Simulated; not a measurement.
# CoPtO2: a sublattice displacement scan, part 2 of 2

The task, for CoPtO2: map the energy as every Co atom is pushed off its site.

DFT PBE+U, scalar-relativistic, plane waves, PAW. The steps go on from the part before.

## (6) Point x = -0.100 Å

Contents of input.yaml:

```yaml
crystal:
  lattice:
    - [1.4288596867, 0.8249525247, 5.9666182761]
    - [-1.4288596867, 0.8249525247, 5.9666182761]
    - [0.0, -1.6499050495, 5.9666182761]
  atoms:
    - { symbol: Co, position: [0.5318987032, 0.4797744228, 0.4797744228] }
    - { symbol: Pt, position: [0.0, 0.0, 0.0] }
    - { symbol: O, position: [0.888026023, 0.888026023, 0.888026023] }
    - { symbol: O, position: [0.111973977, 0.111973977, 0.111973977] }
basis:
  ecutwfc: 420
kpoints:
  mp_grid: { grid: [18, 18, 18] }
hamiltonian:
  xc: pbe
  hubbard: { sites: [{ species: Co, l: d, u_eff: 3.32 }] }
scf:
  occupations: { method: gaussian, width: 0.15 }
output:
  forces: true
  stress: true
  eigenvalues: true
  write_density: true
  write_potential: true
  elf: true
  volumetric_format: npy
```

Launch:

```sh
$ dft run input.yaml --threads 1 --pin off --max-ram 2560MiB --backend cpu --events-out ev --progress --plain --runs-dir out
```

What it wrote:

```text
Warning: RAYON_NUM_THREADS=1 ignored (pool sized by the plan → 1); use --threads N
basis.fft_grid_basis auto: the FFT boxes are laid along the combinations [[1, -1, 0], [0, 1, 0], [0, -1, 1]] of the cell's own vectors, 2.858, 6.191 and 2.858 Å long. The dense box has 20×45×20 points. Along the cell's own vectors, as sized, it would have 45×45×45, 5.06 times as many. Of the 2 symmetry operations that the crystal satisfies within crystal.symmetry.tolerance (time reversal apart; of a slab, those that keep its plane) the dense box along the cell's own vectors carries 2, and the one as laid loses 1 of those. basis.fft_grid_basis: typed keeps the cell's own vectors: state it where this run's energies or levels are differenced outside the engine with another run's, or held beside a run that keeps those vectors. Those combinations have planes normal to reciprocal vector 3, as the cell's own vectors have. Each planar average written beside output.write_density, output.write_potential has a row for each plane of the box: 20. The volumetric files lie along those combinations, not along the cell's own vectors: a cube or XSF file states them, and fields.json those of NumPy files.
Co: projections on atomic orbitals take those of the free atom [Ne] 3s2 3p6 3d7 4s2, of charge +0.00 (hamiltonian.pseudopotentials.projection_atoms); the dataset's partial waves leave at most 1.4e-6 of an orbital's norm unspanned inside its sphere
Pt: projections on atomic orbitals take those of the free atom [Kr 4d10 4f14] 5s2 5p6 5d9 6s1, of charge +0.00 (hamiltonian.pseudopotentials.projection_atoms); the dataset's partial waves leave at most 9.1e-5 of an orbital's norm unspanned inside its sphere
O: projections on atomic orbitals take those of the free atom [He] 2s2 2p4, of charge +0.00 (hamiltonian.pseudopotentials.projection_atoms); the dataset's partial waves leave at most 1.9e-8 of an orbital's norm unspanned inside its sphere
Engine: dft, x86_64-unknown-linux-gnu
Pseudopotentials: kind: paw
Pseudopotential: Co, paw, valence charge 17, recommended cutoff 420 eV (normal), Co.paw
Pseudopotential: Pt, paw, valence charge 18, recommended cutoff 420 eV (normal), Pt.paw
Pseudopotential: O, paw, valence charge 6, recommended cutoff 420 eV (normal), O.paw
Functional definition: PBE
  parameter kappa = 0.804
  parameter beta = 0.06672455060314922
  exchange = pbe_x(kappa = kappa, mu = beta*pi^2/3)
  correlation = pbe_c(beta = beta)
Crystal: 4 atoms, lattice volume = 42.199 Å³
Basis set: ecut = 420 eV, 835 PW (Γ), FFT grids on a1−a2, a2, −a2+a3, exchange–correlation on 40×90×40 points (8 copies of the dense FFT grid, shifted against one another)
Bands: 29, of which v1, the nominal top of the filled ones, is band 24 counted from 1 (23 counted from 0)
Symmetry: 2 space group operations
Space group: Cm (ITA 8), of the structure as read, at distance tolerance 3.5e-5 Å
k-points: 1550 of 5832 (time reversal used)
Non-local potential: Co, projectors of the file, l = 0: 3, l = 1: 2, l = 2: 3, l = 3: 1
Non-local potential: Pt, projectors of the file, l = 0: 3, l = 1: 2, l = 2: 2, l = 3: 1
Non-local potential: O, projectors of the file, l = 0: 2, l = 1: 2, l = 2: 1
PAW form: soft (Blöchl's): semilocal exchange-correlation on the pseudo side does not see the compensation charge
PAW one-centre angular grid: Co, 590 points (default); XC on 64 Gauss nodes
PAW one-centre angular grid: Pt, 590 points (default); XC on 64 Gauss nodes
PAW one-centre angular grid: O, 110 points (default); XC on 64 Gauss nodes
Initial density: superposition of atomic densities (chi_scale 0.1, normalization cell, long waves of neutral atoms under a Hubbard term (reshape's long-wave potential 0.27 eV rms, cloud 2.02 Å wide))
Initial wavefunctions: pseudopotential atomic-orbital guess
Functional: x = pbe(κ = 0.804, μ = 0.2195149727645171), c = pbe(β = 0.06672455060314922)
SCF iter   1: F=—  HF=-18787.713490 eV  |F-HF|=—  |Δ(HF+E_count)|=         —  Δρ=5.08e-1  dr2=1.48e2  ethr=3.10e-3  ⟨swp⟩=5.1  Hψ=153507  notcnv=0
preconditioner: auto → Kerker (q_TF=auto, 2.778 Å⁻¹)  [metal: Δε(μ)=0.000 eV  Ē_g=11.227 eV  σ=0.150 eV  W_gap=0.00  n_scr=16 (ndim 8)  ℏωp=31.8 eV  f_vac=0.000  D(μ)=3.26/eV (n_scr^D=36)]
SCF iter   2: F=—  HF=-18796.724919 eV  |F-HF|=—  |Δ(HF+E_count)|=    9.01e0  Δρ=7.74e-1  dr2=2.22e2  ethr=3.10e-3  ⟨swp⟩=4.0  Hψ=119180  notcnv=0  defer=807
SCF iter   3: F=—  HF=-18782.712772 eV  |F-HF|=—  |Δ(HF+E_count)|=    1.40e1  Δρ=3.44e-1  dr2=3.99e1  ethr=3.10e-3  ⟨swp⟩=4.0  Hψ=113354  notcnv=0  defer=72
SCF iter   4: F=—  HF=-18780.303650 eV  |F-HF|=—  |Δ(HF+E_count)|=    2.41e0  Δρ=5.93e-2  dr2=4.46e-1  ethr=3.10e-3  ⟨swp⟩=3.0  Hψ=103814  notcnv=0  defer=1550
SCF iter   5: F=—  HF=-18780.721516 eV  |F-HF|=—  |Δ(HF+E_count)|=   4.18e-1  Δρ=6.49e-2  dr2=1.47e0  ethr=9.49e-4  ⟨swp⟩=3.0  Hψ=98358  notcnv=0  defer=1754
SCF iter   6: F=—  HF=-18780.534261 eV  |F-HF|=—  |Δ(HF+E_count)|=   1.87e-1  Δρ=2.08e-2  dr2=1.12e-1  ethr=9.49e-4  ⟨swp⟩=2.0  Hψ=82527  notcnv=0  defer=1821
SCF iter   7: F=—  HF=-18780.576903 eV  |F-HF|=—  |Δ(HF+E_count)|=   4.26e-2  Δρ=1.09e-2  dr2=6.92e-2  ethr=2.38e-4  ⟨swp⟩=2.1  Hψ=71128  notcnv=0  defer=1785
SCF iter   8: F=—  HF=-18780.579138 eV  |F-HF|=—  |Δ(HF+E_count)|=   2.24e-3  Δρ=9.35e-3  dr2=4.83e-2  ethr=1.47e-4  ⟨swp⟩=2.3  Hψ=53651  notcnv=0  defer=1738
SCF iter   9: F=—  HF=-18780.575865 eV  |F-HF|=—  |Δ(HF+E_count)|=   3.27e-3  Δρ=4.28e-3  dr2=2.15e-2  ethr=1.03e-4  ⟨swp⟩=1.0  Hψ=44049  notcnv=0  defer=1724
SCF iter  10: F=—  HF=-18780.573242 eV  |F-HF|=—  |Δ(HF+E_count)|=   2.62e-3  Δρ=3.30e-3  dr2=1.09e-2  ethr=4.57e-5  ⟨swp⟩=1.0  Hψ=43919  notcnv=0  defer=1691
SCF iter  11: F=—  HF=-18780.571964 eV  |F-HF|=—  |Δ(HF+E_count)|=   1.28e-3  Δρ=2.14e-3  dr2=1.79e-3  ethr=2.32e-5  ⟨swp⟩=1.4  Hψ=54678  notcnv=0  defer=1643
SCF iter  12: F=—  HF=-18780.571815 eV  |F-HF|=—  |Δ(HF+E_count)|=   1.49e-4  Δρ=1.96e-4  dr2=1.11e-5  ethr=3.80e-6  ⟨swp⟩=1.1  Hψ=49561  notcnv=0  defer=1542
SCF iter  13: F=—  HF=-18780.571818 eV  |F-HF|=—  |Δ(HF+E_count)|=   3.63e-6  Δρ=2.60e-4  dr2=2.29e-5  ethr=2.36e-8  ⟨swp⟩=2.0  Hψ=78180  notcnv=0  defer=1542
SCF iter  14: F=—  HF=-18780.571816 eV  |F-HF|=—  |Δ(HF+E_count)|=   1.96e-6  Δρ=4.35e-5  dr2=9.86e-7  ethr=2.36e-8  ⟨swp⟩=2.0  Hψ=50648  notcnv=0  defer=1542
SCF iter  15: F=—  HF=-18780.571816 eV  |F-HF|=—  |Δ(HF+E_count)|=   3.07e-8  Δρ=1.93e-5  dr2=2.01e-7  ethr=2.10e-9  ⟨swp⟩=1.0  Hψ=43407  notcnv=0  defer=1542
SCF iter  16: F=-18780.571816 eV  HF=-18780.571816 eV  |F-HF|=2.74e-9  |Δ(HF+E_count)|=   3.33e-9  Δρ=3.28e-6  dr2=5.22e-9  ethr=2.13e-10  ⟨swp⟩=13.1  Hψ=302373  notcnv=0
SCF 1 converged in 16 iterations: F = -18780.571816 eV  dr2 = 5.22e-9
SCF converged after 16 iterations
Free energy (F): -18780.571816 eV
Harris-Foulkes:  -18780.571816 eV  (|F-HF|=2.74e-9)
Internal energy: -18780.566023 eV  (E = F + TS)
E sigma→0 (E₀):  -18780.568920 eV
Entropy (-TS):   -0.005794 eV (-1.448 meV/atom)
Fermi energy:    15.877912 eV
--- Per-component energies (eV) ---
  E_band       = -508.617221
  E_kinetic    = 1436.069008
  E_local      = -5761.993627  (includes V_loc(G=0)·N_el)
  E_nonlocal   = 751.847240
  E_hartree    = 2305.014594
  E_xc         = -565.694858
  E_vxc        = -692.945849  (∫ρ·V_xc dr)
  E_hubbard    = 1.651513  (on-site DFT+U / exact-exchange correction)
  E_vhub       = -8.959636  (the Hubbard potential's part of the band-sum identity)
  E_paw        = -11282.698967  (= ΣΔE_a)
  E_vpaw       = -842.672711  (= ΣTr[D̂ρ^β])
  E_aug_tail   = 0.005138  (compensation charges beyond the density's cutoff)
  E_ewald      = -5664.766065
  E_smearing   = -0.005794  (= −TS)
  E_closure    = 0.000000  (closes the sum)
  Σ components = -18780.571816   (vs F -18780.571816, Δ=0.00e0)
--- Forces (eV/Å), atoms counted from 1 ---
  atom   1  Co    -2.00714793    -1.15882740     1.61228580
  atom   2  Pt    -0.12783944    -0.07380813    -0.18134945
  atom   3  O      0.84354812     0.48702274    -0.55828724
  atom   4  O      1.29143528     0.74561051    -0.87262911
  max |Σ_I F_I| component: 2.00e-5 eV/Å
--- Stress (GPa, compression-positive) ---
        1.968807       0.972153      -1.117878
        0.972153       0.846262      -0.645407
       -1.117879      -0.645407       0.924520
  P = ⅓ Tr σ = 1.2465 GPa (12.465 kbar)
--- Band table (eV; the first three rows and the last of 1550) ---
  k-point 0: bands = ["-82.6843", "-79.8701", "-43.1689", "-43.1510", "-43.0989", "-37.3016", "-36.5745", "-36.5737", "-5.4210", "-3.5242", "6.3169", "9.1209", "9.4670", "9.5419", "11.5121", "12.2334", "12.2761", "12.8544", "12.8845", "12.9505", "13.1771", "13.2292", "14.3599", "14.4074", "17.8249", "17.8726", "18.6362", "21.4574", "24.6391"]
  k-point 1: bands = ["-82.6839", "-79.8699", "-43.1698", "-43.1526", "-43.0986", "-37.3007", "-36.5820", "-36.5758", "-5.3869", "-3.5195", "6.3639", "9.2026", "9.3999", "9.5229", "11.5878", "11.9701", "12.3958", "12.7301", "12.8740", "12.9863", "13.1765", "13.3147", "14.2870", "14.4308", "17.7553", "17.8479", "18.6929", "21.6437", "24.7235"]
  k-point 2: bands = ["-82.6828", "-79.8693", "-43.1727", "-43.1569", "-43.0977", "-37.2981", "-36.6042", "-36.5814", "-5.2872", "-3.5065", "6.4990", "9.1264", "9.4537", "9.5802", "11.5251", "11.8069", "12.1973", "12.6920", "12.7768", "13.1759", "13.2221", "13.3698", "14.1116", "14.5023", "17.5729", "17.7821", "18.8420", "22.1474", "24.9705"]
  k-point 1549: bands = ["-82.6843", "-79.8699", "-43.1689", "-43.1510", "-43.0988", "-37.3016", "-36.5745", "-36.5737", "-5.1897", "-3.8906", "7.7492", "8.7703", "9.3524", "9.6695", "9.8529", "11.8903", "11.8993", "12.8349", "12.8500", "12.8922", "12.8998", "13.7364", "15.2687", "15.2704", "17.4230", "17.4538", "20.0153", "20.3692", "24.5729"]
Occupation matrices written to <dir>
Warning: the process's memory footprint reached at least 2.57 GiB, over the run's memory maximum of 2.50 GiB, but the memory guard recorded no overrun: it can forgive a reading, as where handing back freed memory lowers it. This warning does not change the exit status.
```

Run time: 3.4 min. Hardware: 1 thread of Intel Xeon 6975P-C (Granite Rapids), shared host; peak memory 2.8 GiB.

Axes a, b and c in the maps are those of this run's conventional cell (a, b, c = 4.950, 2.858, 6.191 Å).

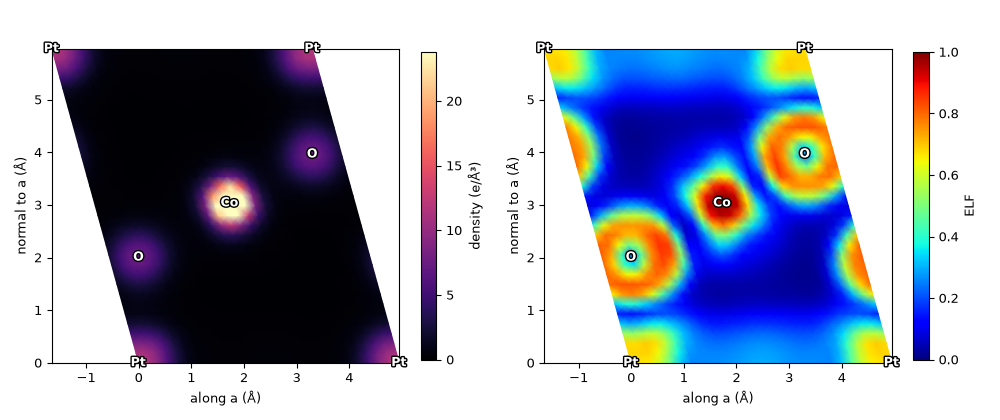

Density (left) and ELF (right) in a lattice plane of the grid's cell (edges 4.95 and 6.19 Å, at 0.000 of the third edge), which holds Co and Pt and O. Only atoms in the plane are labelled; the density scale stops at 23.79 e/Å³. Both are smooth fields of the valence electrons: close to the nuclei they are not physical.

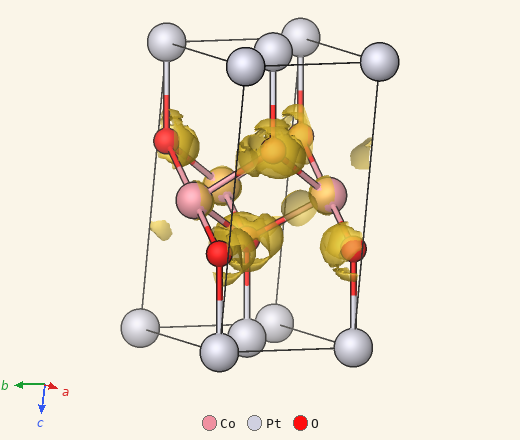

Surface of ELF = 0.80, drawn in one cell.

Outside the cores ELF peaks at 0.87 on the O–Co line, 0.6 Å from O; 0.86 in the shell around O, 0.6 Å from O.

## (7) All points together

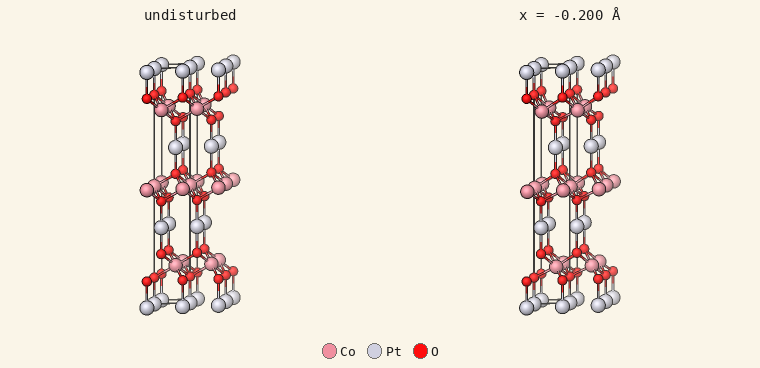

The undisturbed cell and the costliest point of the scan, at one scale, with neighbouring cells.

All points in order; energies are free energies above the reference cell:

```csv
x (Å),ΔE (meV/cell),force on the moved atoms (eV/Å),pressure (GPa)
-0.200,575.8,6.014,5.1
-0.100,139.3,2.816,1.2
0.000,0.0,0.000,0.0
0.150,317.7,-4.339,2.8
```

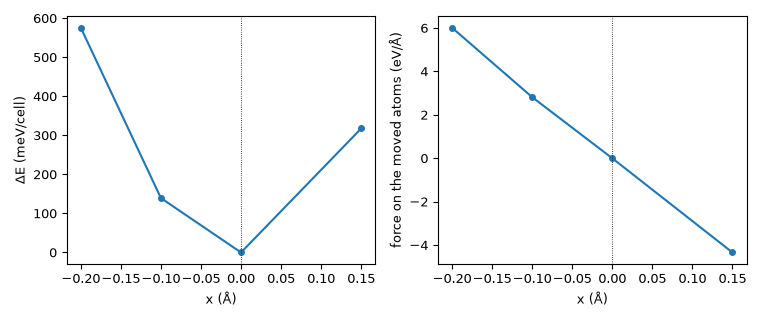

ΔE and force on the moved atoms along the scan.

## (8) What came out

This closing draws on all 2 parts.

| quantity | value |
| --- | --- |
| force constant along x, from the points at -0.100, 0 and 0.150 Å | 28.47 eV/Å² |

In words: The restoring force grows by 28.47 eV/Å per Å near the site; for the mass of Co against a rigid frame that is a vibration of about 362 cm⁻¹. The step of 0.15 Å is wide, so anharmonic terms mix in. No sampled point lies below the undisturbed cell. Spin-orbit coupling is left out for Pt. Spin polarisation is off in the runs that give these values; a magnetic solution could lie lower.
